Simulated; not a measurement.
## Grüneisen parameters and expansion of AlP (F-43m)

Aim: how the vibrations of AlP shift with volume, and the expansion that follows.

Experimental results on record:
- heat capacity C_P per formula unit 42 J/mol/K and bulk modulus 86 GPa near room temperature (given in “High-Throughput Prediction of Finite-Temperature Properties using the Quasi-Harmonic Approximation”, 2016, arXiv:1603.06924)

Program: an electronic-structure code. Level of theory: DFT PBE, scalar-relativistic, plane waves, PAW. Results are calculated unless marked as measured.

The database entry behind the starting cell differs from later determinations by our own check (0.1 to 0.3 % short, probably kX units), so it need not match the best structure at ambient conditions.

**1. Set-up**

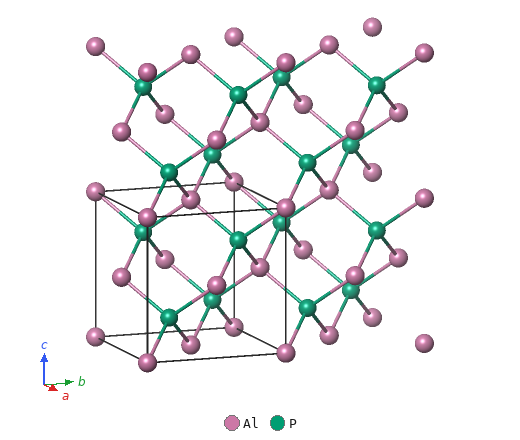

Start, viewed slightly off an axis; aluminium pink, phosphorus teal. 1×2×2 cells are drawn. This picture shows the conventional cell, with its axes. Bonds to atoms that aren't drawn are left out. Some periodic images of atoms are drawn too.

**2. A first coarse run**

Before spending time, one coarse run tells the gap and the pressure of the starting cell.

Input file input.yaml:

```yaml
crystal:
  lattice:
    - [0.0, 2.7255, 2.7255]
    - [2.7255, 0.0, 2.7255]
    - [2.7255, 2.7255, 0.0]
  atoms:
    - { symbol: Al, position: [0.0, 0.0, 0.0] }
    - { symbol: P, position: [0.25, 0.25, 0.25] }
kpoints:
  mp_grid: { grid: [6, 6, 6] }
hamiltonian:
  xc: pbe
scf:
  occupations: { method: gaussian, width: 0.1 }
output:
  forces: true
  stress: true
  eigenvalues: true
```

The run is started by

```sh
$ dft run input.yaml --threads 2 --pin off --max-ram 5120MiB --backend cpu --events-out ev --progress --plain --runs-dir out
```

Numbers of over 12 decimals in the logs are rounded to 6 here.

The log of the run:

```text
Engine: dft, x86_64-unknown-linux-gnu
Pseudopotentials: kind: paw
Pseudopotential: Al, paw, valence charge 3, recommended cutoff 420 eV (normal), Al.paw
Pseudopotential: P, paw, valence charge 5, recommended cutoff 420 eV (normal), P.paw
Functional definition: PBE
  parameter kappa = 0.804
  parameter beta = 0.066725
  exchange = pbe_x(kappa = kappa, mu = beta*pi^2/3)
  correlation = pbe_c(beta = beta)
Crystal: 2 atoms, lattice volume = 40.492 Å³
Basis set: ecut = 420 eV, 749 PW (Γ), exchange–correlation on 54×54×54 points (8 copies of the dense FFT grid, shifted against one another)
Bands: 8, of which v1, the nominal top of the filled ones, is band 4 counted from 1 (3 counted from 0)
Symmetry: 24 space group operations
Space group: F-43m (ITA 216), of the structure as read, at distance tolerance 3.4e-5 Å
k-points: 16 of 216 (time reversal used)
Non-local potential: Al, projectors of the file, l = 0: 2, l = 1: 2, l = 2: 1
Non-local potential: P, projectors of the file, l = 0: 2, l = 1: 2, l = 2: 2
PAW form: soft (Blöchl's): semilocal exchange-correlation on the pseudo side does not see the compensation charge
PAW one-centre angular grid: Al, 110 points (default); XC on 64 Gauss nodes
PAW one-centre angular grid: P, 110 points (default); XC on 64 Gauss nodes
Initial density: superposition of atomic densities (neutral atoms: chi_scale 0, normalization atom), corrected by the library's trained network
Initial wavefunctions: pseudopotential atomic-orbital guess
Functional: x = pbe(κ = 0.804, μ = 0.219515), c = pbe(β = 0.066725)
SCF iter   1: F=—  HF=-1294.424934 eV  |F-HF|=—  |Δ(HF+E_count)|=         —  Δρ=1.03e-3  dr2=6.52e-4  ethr=1.77e-3  ⟨swp⟩=5.9  Hψ=1152  notcnv=0
preconditioner: auto → none  [insulator: Δε(μ)=1.557 eV  Ē_g=9.996 eV  σ=0.100 eV  W_gap=1.00  n_scr=8 (ndim 8)  ℏωp=16.5 eV  f_vac=0.000  D(μ)=0.00/eV (n_scr^D=0)  ε∞_Penn≈3.7]
SCF iter   2: F=—  HF=-1294.424926 eV  |F-HF|=—  |Δ(HF+E_count)|=   7.75e-6  Δρ=3.32e-4  dr2=3.16e-5  ethr=8.15e-6  ⟨swp⟩=2.2  Hψ=322  notcnv=0
SCF iter   3: F=—  HF=-1294.424982 eV  |F-HF|=—  |Δ(HF+E_count)|=   5.61e-5  Δρ=1.28e-4  dr2=3.80e-6  ethr=3.95e-7  ⟨swp⟩=2.3  Hψ=192  notcnv=0
SCF iter   4: F=—  HF=-1294.424990 eV  |F-HF|=—  |Δ(HF+E_count)|=   7.73e-6  Δρ=2.08e-5  dr2=2.84e-7  ethr=4.75e-8  ⟨swp⟩=2.3  Hψ=188  notcnv=0
iter 5 did not close the SCF: its close was put off for the readings that it lacked (scf_convergence_deferred on its scf_iter line)
SCF iter   5: F=-1294.424990 eV  HF=-1294.424990 eV  |F-HF|=2.37e-9  |Δ(HF+E_count)|=   1.03e-7  Δρ=3.51e-6  dr2=3.49e-9  ethr=3.55e-9  ⟨swp⟩=2.8  Hψ=189  notcnv=0
SCF iter   6: F=-1294.424990 eV  HF=-1294.424990 eV  |F-HF|=2.05e-10  |Δ(HF+E_count)|=   3.31e-9  Δρ=8.31e-7  dr2=3.92e-10  ethr=4.36e-11  ⟨swp⟩=3.9  Hψ=773  notcnv=0
SCF 1 converged in 6 iterations: F = -1294.424990 eV  dr2 = 3.92e-10
  greatest PAW one-centre occupation: 0.780 electrons in one spin orbital (limit 2), on the P atom at site 1 (counted from 0), in its partial waves of l = 0
SCF converged after 6 iterations
Free energy (F): -1294.424990 eV
Harris-Foulkes:  -1294.424990 eV  (|F-HF|=2.05e-10)
Internal energy: -1294.424990 eV  (E = F + TS)
E sigma→0 (E₀):  -1294.424990 eV
Fermi energy:    5.881543 eV
--- Per-component energies (eV) ---
  E_band       = 5.164262
  E_kinetic    = 94.149183
  E_local      = -81.898996  (includes V_loc(G=0)·N_el)
  E_nonlocal   = 44.708536
  E_hartree    = 24.923405
  E_xc         = -101.683113
  E_vxc        = -90.245696  (∫ρ·V_xc dr)
  E_paw        = -1036.950091  (= ΣΔE_a)
  E_vpaw       = -11.395497  (= ΣTr[D̂ρ^β])
  E_aug_tail   = 0.000001  (compensation charges beyond the density's cutoff)
  E_ewald      = -237.673915
  E_smearing   = -0.000000  (= −TS)
  E_closure    = 0.000000  (closes the sum)
  Σ components = -1294.424990   (vs F -1294.424990, Δ=0.00e0)
--- Forces (eV/Å), atoms counted from 1 ---
  atom   1  Al     0.00000000    -0.00000000     0.00000000
  atom   2  P     -0.00000000     0.00000000     0.00000000
  max |Σ_I F_I| component: 3.70e-17 eV/Å
--- Stress (GPa, compression-positive) ---
        2.779316      -0.000000      -0.000000
       -0.000000       2.779316       0.000000
        0.000000       0.000000       2.779316
  P = ⅓ Tr σ = 2.7793 GPa (27.793 kbar)
--- Band table (eV; the first three rows and the last of 16) ---
  k-point 0: bands = ["-6.4316", "5.0972", "5.0972", "5.0972", "8.4465", "9.6646", "9.6646", "9.6646"]
  k-point 1: bands = ["-6.1269", "3.2244", "4.8543", "4.8543", "8.7502", "10.0989", "10.0989", "10.7871"]
  k-point 2: bands = ["-5.3328", "0.7492", "4.4824", "4.4824", "8.1713", "10.1432", "10.1432", "13.0574"]
  k-point 15: bands = ["-4.0355", "0.0446", "2.1764", "2.4202", "8.4100", "9.4142", "12.7635", "13.1083"]
```

The job ended after 1.2 s (2 threads of Intel Xeon Platinum 8375C at 2.90GHz (Ice Lake), shared host; peak memory 0.31 GiB).

The column dr2 measures how far the density is from self-consistency, as an energy; F and HF (Harris–Foulkes) agree once it is small.

Numbers from this step:

```
pressure          : 2.779 GPa
gap on the k-mesh : 1.569 eV
volume per atom   : 20.25 Å³
```

The start is under 2.8 GPa at this level and looks like an insulator or semiconductor on this mesh.

**3. Relaxation**

The vibrations must be taken about the equilibrium of this functional, not about the starting cell, so the structure is relaxed.

input.yaml, the sections that differ from step 2:

```yaml
kpoints:
  mp_grid: { grid: [8, 8, 8] }
scf:
  occupations: { method: gaussian, width: 0.02 }
relax:
  adjacent_minimum: "off"
  f_tol: 0.005
  max_steps: 80
  cell: { stress_tol: 0.05 }
# crystal, hamiltonian, output: as in step 2
```

The log of the run:

```text
[...]
Crystal: 2 atoms, lattice volume = 40.492 Å³
Basis set: ecut = 420 eV, 749 PW (Γ), exchange–correlation on 54×54×54 points (8 copies of the dense FFT grid, shifted against one another)
Bands: 8, of which v1, the nominal top of the filled ones, is band 4 counted from 1 (3 counted from 0)
Symmetry: 24 space group operations
[...]
k-points: 29 of 512 (time reversal used)
[...]
SCF iter   1: F=—  HF=-1294.432699 eV  |F-HF|=—  |Δ(HF+E_count)|=         —  Δρ=1.22e-3  dr2=9.77e-4  ethr=1.77e-3  ⟨swp⟩=6.4  Hψ=2242  notcnv=0
[...]
SCF iter   6: F=-1294.432648 eV  HF=-1294.432648 eV  |F-HF|=2.60e-10  |Δ(HF+E_count)|=   1.55e-9  Δρ=9.64e-7  dr2=5.30e-10  ethr=4.38e-11  ⟨swp⟩=3.0  Hψ=1259  notcnv=0
SCF 1 converged in 6 iterations: F = -1294.432648 eV  dr2 = 5.30e-10
[...]
relax step   1: F+E_penalty+E_count = -1294.43264841 eV  Δ(F+E_penalty+E_count) = +0.000e0 eV  max|allowed force component| = 1.758e-16 eV/Å  Δτ_max = 0.0000 Å  P = +2.742 GPa  Ω = 40.492 Å³  (6 SCF iters, dr2 threshold 1.00e-7 eV, accepted)
Crystal: 2 atoms, lattice volume = 41.426 Å³
Basis set: ecut = 420 eV, 869 PW (Γ), exchange–correlation on 54×54×54 points (8 copies of the dense FFT grid, shifted against one another)
[...]
iter 1 solved again at ethr=1.32e-5 eV; its pass at ethr=3.10e-3 eV (dr2=1.06e-3 eV) is discarded
[...]
SCF iter   5: F=-1294.442348 eV  HF=-1294.442348 eV  |F-HF|=1.99e-9  |Δ(HF+E_count)|=   2.39e-7  Δρ=1.72e-6  dr2=1.40e-9  ethr=2.50e-9  ⟨swp⟩=6.9  Hψ=1359  notcnv=0
SCF 2 converged in 5 iterations: F = -1294.442348 eV  dr2 = 1.40e-9
[...]
relax step   2: F+E_penalty+E_count = -1294.44234796 eV  Δ(F+E_penalty+E_count) = -9.700e-3 eV  max|allowed force component| = 4.279e-17 eV/Å  Δτ_max = 0.0000 Å  P = +0.688 GPa  Ω = 41.426 Å³  energy of the carried Pulay correction = -1.844e-4 eV  (5 SCF iters, dr2 threshold 2.00e-7 eV, accepted)
Crystal: 2 atoms, lattice volume = 41.748 Å³
[...]
SCF iter   4: F=-1294.443005 eV  HF=-1294.443005 eV  |F-HF|=2.40e-8  |Δ(HF+E_count)|=   1.08e-7  Δρ=9.57e-6  dr2=2.77e-8  ethr=2.50e-9  ⟨swp⟩=7.0  Hψ=1378  notcnv=0
SCF 3 converged in 4 iterations: F = -1294.443005 eV  dr2 = 2.77e-8
relax step   3: F+E_penalty+E_count = -1294.44300516 eV  Δ(F+E_penalty+E_count) = -6.572e-4 eV  max|allowed force component| = 4.163e-17 eV/Å  Δτ_max = 0.0000 Å  P = +0.031 GPa  Ω = 41.748 Å³  energy of the carried Pulay correction = -2.471e-4 eV  (4 SCF iters, dr2 threshold 2.00e-7 eV, accepted)
[...]
SCF iter   5: F=-1294.443299 eV  HF=-1294.443299 eV  |F-HF|=1.00e-11  |Δ(HF+E_count)|=  8.41e-11  Δρ=1.21e-7  dr2=2.52e-12  ethr=1.00e-12  ⟨swp⟩=6.8  Hψ=1199  notcnv=0
SCF 4 converged in 5 iterations: F = -1294.443299 eV  dr2 = 2.52e-12
relax step   4: F+E_penalty+E_count = -1294.44329872 eV  Δ(F+E_penalty+E_count) = -2.936e-4 eV  max|allowed force component| = 5.089e-17 eV/Å  Δτ_max = 0.0000 Å  P = +0.044 GPa  Ω = 41.748 Å³  stress off target by 4.39e-2 GPa  SCF on the basis re-selected at this cell (its energy is not comparable with the rows above)  (5 SCF iters)
basis re-selected at this cell: Δ(F+E_penalty+E_count) = -2.936e-4 eV, ΔP = +0.013 GPa vs the last step (what re-selecting the basis moved, of the pressure what is left beyond the Pulay correction that the steps carried, after the strain that the cell walked since its last selection, with what the two solves' SCF thresholds leave and, on support functions, any second-order correction that the steps lacked; it is no m [...]
SCF converged after 5 iterations
Free energy (F): -1294.443299 eV
[...]
Internal energy: -1294.443299 eV  (E = F + TS)
E sigma→0 (E₀):  -1294.443299 eV
Fermi energy:    5.616746 eV
[...]
--- Stress (GPa, compression-positive) ---
        0.043867       0.000000      -0.000000
        0.000000       0.043867       0.000000
        0.000000       0.000000       0.043867
  P = ⅓ Tr σ = 0.0439 GPa (0.439 kbar)
--- Band table (eV; the first three rows and the last of 29) ---
[...]
--- Relaxed structure (3 steps of the walk, 3 accepted, 1 SCFs on fresh bases) ---
  F+E_penalty+E_count = -1294.44329872 eV   max|allowed force component| = 5.089e-17 eV/Å   (the final SCF, on the basis selected at the relaxed cell)
  cell:  # Å, volume = 41.7482 Å³
    - [0, 2.753401, 2.753401]
    - [2.753401, 0, 2.753401]
    - [2.753401, 2.753401, 0]
  atoms:
    - { symbol: Al, position: [0, 0, 0] }
    - { symbol: P, position: [0.25, 0.25, 0.25] }
```

Wall time 7 s (2 threads); peak memory 0.36 GiB; 11 s of CPU time.

Step by step:

```tsv
step	energy less that of the first step (eV)	largest force component (eV/Å)	pressure (GPa)	volume (Å³)
1	0.0000	0.0000	2.74	40.49
2	-0.0097	0.0000	0.69	41.43
3	-0.0104	0.0000	0.03	41.75
4*	-0.0107	0.0000	0.04	41.75
```

Relaxation steps marked * repeat the geometry before them on a plane-wave basis chosen anew for their cell, so energy and pressure can jump there.

The run keeps the 24 symmetry operations that it works with, so distortions that break them were not tested.

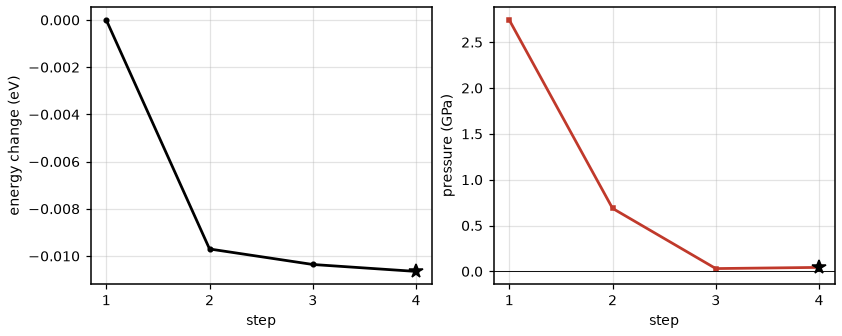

Energy and pressure along the relaxation. Stars mark steps on a basis chosen anew.

```tsv
conventional cell, symmetrised	before	after	change
a (Å)	5.451	5.507	+1.0 %
b (Å)	5.451	5.507	+1.0 %
c (Å)	5.451	5.507	+1.0 %
volume (Å³/atom)	20.25	20.87	+3.1 %
```

Final coordinates:

```xyz
2
Lattice="0.0000 2.7534 2.7534 2.7534 0.0000 2.7534 2.7534 2.7534 0.0000" Properties=species:S:1:pos:R:3 pbc="T T T"
Al    0.0000    0.0000    0.0000
P     1.3767    1.3767    1.3767
```

Numbers from this step:

| Quantity | Value |
| --- | --- |
| pressure | 0.04387 GPa |
| gap on the k-mesh | 1.631 eV |
| volume per atom | 20.87 Å³ |

The relaxation ends with a pressure of 0.04 GPa.

**4. Relaxing to small residual forces and stress**

The thresholds are tightened for a last relaxation ahead of the phonons, and where mesh or smearing change with them the cell follows.

input.yaml, the sections that differ from step 3:

```yaml
crystal:
  lattice:
    - [0.0, 2.7534005793, 2.7534005793]
    - [2.7534005793, 0.0, 2.7534005793]
    - [2.7534005793, 2.7534005793, 0.0]
  atoms:
    - { symbol: Al, position: [0.0, 0.0, 0.0] }
    - { symbol: P, position: [0.25, 0.25, 0.25] }
scf:
  occupations: { method: fixed }
relax:
  adjacent_minimum: "off"
  f_tol: 0.001
  max_steps: 60
  cell: { stress_tol: 0.01 }
# kpoints, hamiltonian, output: as in step 3
```

The log of the run:

```text
[...]
Crystal: 2 atoms, lattice volume = 41.748 Å³
Basis set: ecut = 420 eV, 869 PW (Γ), exchange–correlation on 54×54×54 points (8 copies of the dense FFT grid, shifted against one another)
Bands: 8, of which v1, the nominal top of the filled ones, is band 4 counted from 1 (3 counted from 0)
Symmetry: 24 space group operations
[...]
k-points: 29 of 512 (time reversal used)
[...]
-0.000000       0.000000       0.000086
  P = ⅓ Tr σ = 0.0001 GPa (0.001 kbar)
--- Band table (eV; the first three rows and the last of 29) ---
[...]
--- Relaxed structure (3 steps of the walk, 3 accepted, 1 SCFs on fresh bases) ---
[...]
cell:  # Å, volume = 41.7703 Å³
    - [0, 2.753886, 2.753886]
    - [2.753886, 0, 2.753886]
    - [2.753886, 2.753886, 0]
  atoms:
    - { symbol: Al, position: [0, 0, 0] }
    - { symbol: P, position: [0.25, 0.25, 0.25] }
[key lines of the parts left out:]
SCF converged after 6 iterations
Free energy (F): -1294.443302 eV
Fermi energy:    4.796196 eV
```

It took 7 s on 2 threads; peak memory 0.34 GiB; 11 s of CPU time.

Little changed from the start: no atom moved by 0.005 Å and no cell edge by 0.1 %.

Numbers from this step:

- pressure: 8.63e-5 GPa
- gap on the k-mesh: 1.632 eV
- volume per atom: 20.89 Å³

The residual pressure is 8.6e-5 GPa, small enough for phonons.

(Continued in part 2 of 3.)

[Logs are printed without paths, hosts, clocks, repeated set-up lines and the standing remarks that a program may print on its own settings, such as how far it seeks lower states.]

[Hosts, paths, dates, database ids (printed as entryN), source tags and the programs' standing remarks are cut or masked in the printed files.]

[A step with changed settings may run another functional than the one named; its input shows which.]

[Of the runs on displaced cells, only some may be shown.]
